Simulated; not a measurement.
# Formation energy and levels of the self-interstitial Cl_i (8-fold void) in SrCl2 (Fm-3m), part 2 of 2

Wanted: the transition levels of a self-interstitial in SrCl2 (Fm-3m), from a cell of 54 host atoms with 1 Cl put in.

Place-levels on PBEsol runs: charge-transition levels and formation energies with image-charge correction and potential alignment at the atomic sites.

So far. Step 3 (Levels against the band edges, PBEsol): Under PBEsol the gap is 5.25 eV, (+1/0) 0.61, (0/−1) 0.56 eV; the steps are inverted, so the lowest state changes at (+1/−1) 0.58 eV.

**3. Levels against the band edges, PBEsol (continued)**

Limit set by the element alone; other compounds of these elements are not counted. Chemical potentials from the elements' reference states: Sr 0.00 eV, Cl -3.86 eV. Formation energies (Sr-rich), with the Fermi level at the valence top and at the conduction bottom (gap 5.25 eV):

```
charge  at valence top (eV)  at conduction bottom (eV)  correction included (eV)
    +1                 4.55                       9.80                      0.32
     0                 5.16                       5.16                      0.00
    −1                 5.71                       0.46                      0.02
```

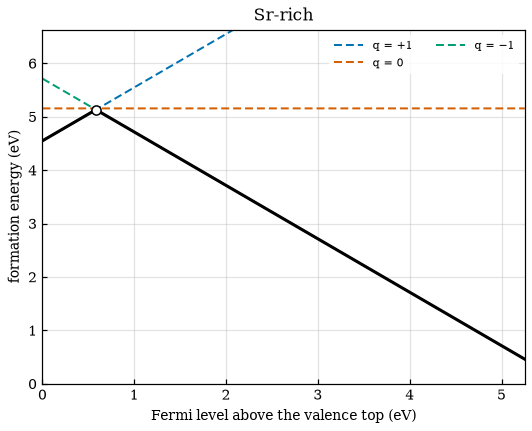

Formation energy against Fermi level; the thick line follows the lowest charge state and circles mark the transition levels.

**4. place-levels, r2SCAN**

r2SCAN on the same structure is run to see how far the result rests on the functional, though not on the errors that semilocal functionals share; the sampling changes too, to one point at (¼, ¼, ¼), so differences hold both changes.

qm1.r2scan/input.yaml reads:

```yaml
crystal:
  checkpoint: "../qm1.relax.run"
  host: checkpoint
total_charge: -1
basis:
  ecutwfc: 500
  xc_grid: 2
hamiltonian:
  xc: r2scan
kpoints:
  mp_grid: { grid: [1, 1, 1], shift: [0.25, 0.25, 0.25] }
scf:
  occupations: { method: fermi_dirac, width: 0.01 }
  max_iter: 80
output:
  forces: true
  eigenvalues: true
  charged_corrections:
    epsilon: 3.02
    static_epsilon: 7.8
    defect_position: [0.25, 0.833333, 0.166667]
  eigenstates: { localisation: true }
  populations: true
  band_densities: [{ bands: [v1, v1] }, { bands: [c1, c1] }]
  write_density: true
  write_potential: true
  volumetric_format: npy
  elf: true
checkpoint:
  write: "../qm1.r2scan.run"
  compress: false
  write_wavefunctions: false
  write_every: 100000
```

It took 58 s on 4 threads of Arm Neoverse V1, shared host; peak memory 3.1 GiB.

levels.r2scan.yaml reads:

```yaml
host:
  run: host.r2scan.run
states: [qm1.r2scan.run, q0_M1.r2scan.run, qp1.r2scan.run, qp1_M2.r2scan.run]
geometry_from:
  qm1.r2scan.run: qm1.relax.run
  q0_M1.r2scan.run: q0_M1.relax.run
  qp1.r2scan.run: qp1.relax_smeared.run
  qp1_M2.r2scan.run: qp1_M2.relax.run
  host.r2scan.run: host.relax.run
chemical_potentials:
  Cl:
    energy: -1083.517615
    dataset: "<sha256 of the dataset>"
```

Command:

```bash
$ dft place-levels levels.r2scan.yaml -- --threads 4 --pin off --max-ram 7536MiB
```

Numbers of over 12 decimals in the logs are rounded to 6 here.

The log of the run:

```text
(+1/0) 0.443 eV above the valence edge, 5.528 eV under the conduction edge
(0/-1) 0.706 eV above the valence edge, 5.266 eV under the conduction edge
formation energy of charge +1: +1.006 eV with the Fermi level at the valence edge
formation energy of charge 0: +1.449 eV with the Fermi level at the valence edge
formation energy of charge -1: +2.155 eV with the Fermi level at the valence edge
  edges by r2scan, gap 5.971 eV; the host is sampled to repeats of 12.92 Å
[... the lines on each state left out ...]
```

Wall time 0.26 s (4 threads).

Under r2SCAN the gap is 5.97 eV, (+1/0) 0.44, (0/−1) 0.71 eV; the stage before (PBEsol, at other k-points) gave a gap of 5.25 eV and levels within 0.16 eV of these.

**5. What a wrong or other choice does**

A choice is tested by changing it alone.

levels.try0.yaml is levels.point.yaml with these lines changed:

```diff
-epsilon: 3.02
-static_epsilon: 7.8
+epsilon: 500.0
+static_epsilon: 500.0
```

Command:

```bash
$ dft place-levels levels.try0.yaml -- --threads 4 --pin off --max-ram 7536MiB
```

The log of the run:

```text
[...]
formation energy of charge +1: +0.533 eV with the Fermi level at the valence edge
formation energy of charge 0: +1.292 eV with the Fermi level at the valence edge
formation energy of charge -1: +1.697 eV with the Fermi level at the valence edge
vertical -1 to 0: no energy, since no alignment is typed
vertical +1 to 0: no energy, since no alignment is typed
vertical +1 to 0: no energy, since no alignment is typed
[...]
[... the lines on each state left out ...]
```

It took 0.47 s on 4 threads of Arm Neoverse V1, shared host.

The change: a very large dielectric constant, which removes the point-charge term and changes the alignment.

Levels in eV above the valence top; the changed ones are not the defect's:

```
           gap (eV)  (+1/0)  (0/−1)
  changed      5.25    0.76    0.41
as set up      5.25    0.61    0.56
```

The largest shift is 0.15 eV.

**6. The ladder**

Levels between neighbouring charges, in eV above each run's own valence top:

```
                                        gap (eV)  (+1/0)  (0/−1)  CPU time a state at this stage (restarts are quicker than cold starts)
            PBEsol, 2×2×2 shifted mesh      5.25    0.61    0.56                                                                  12 min
r2SCAN on PBEsol structures, (¼, ¼, ¼)      5.97    0.44    0.71                                                                 7.7 min
```

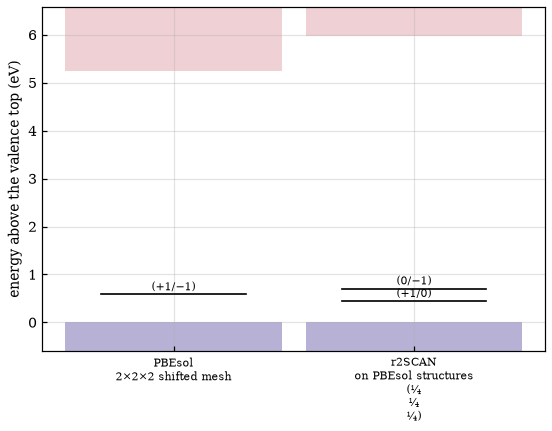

Levels between stable charges at each rung, each against its own band edges (shaded).

**7. What came out**

```json
{
 "gap of the host": "5.25 eV (PBEsol)",
 "level (plus 1/0)": "0.61 eV above the valence top, not a change between lowest states",
 "level (0/minus 1)": "0.56 eV above the valence top, not a change between lowest states",
 "level (plus 1/minus 1)": "0.58 eV above the valence top",
 "lowest of the charges placed, just above the valence top (0.02 eV)": "+1",
 "lowest of the charges placed, just below the conduction bottom (0.02 eV)": "−1",
 "lowest formation energy at mid-gap of the charges run, Cl-rich": "-0.78 eV",
 "lowest formation energy at mid-gap of the charges run, Sr-rich": "3.09 eV"
}
```

Of the charges placed (−1, 0 and +1), the lowest changes at 0.58 eV (+1/−1) above the valence top, in a gap of 5.25 eV. (+1/−1) passes over charge 0, which lies 0.02 eV above the two there; a lower structure or spin state of it, if missed, would change that. Charges above +1 and below −1 were not placed, so these runs say nothing of levels that involve them. States placed: +1 at 0 μB and 2 μB; 0 at 1 μB; −1 at 0 μB. Other spin states or structures, where not listed, weren't placed. The program doubts the alignment of potentials for at least one state, a sign that the cell is small. What this leaves open: PBEsol makes the gap too small and tends to spread out bound carriers; where a gas molecule sets a chemical potential or the host's formation energy, its binding is uncorrected.

[Logs are printed without paths, hosts, clocks, repeated set-up lines and the standing remarks that a program may print on its own settings, such as how far it seeks lower states.]

[Hosts, paths, dates, database ids (printed as entryN), source tags and the programs' standing remarks are cut or masked in the printed files.]

[Where a table of states has a column of steps, it counts the stored structures, which are thinned; the runs took as many ionic steps or more.]

[A defect's name tells the site on which it was built; relaxed atoms can leave that site.]

[For some hosts the program warned that the k-mesh of the response run may be too coarse for force constants and the static dielectric constant; such warnings are not shown here.]
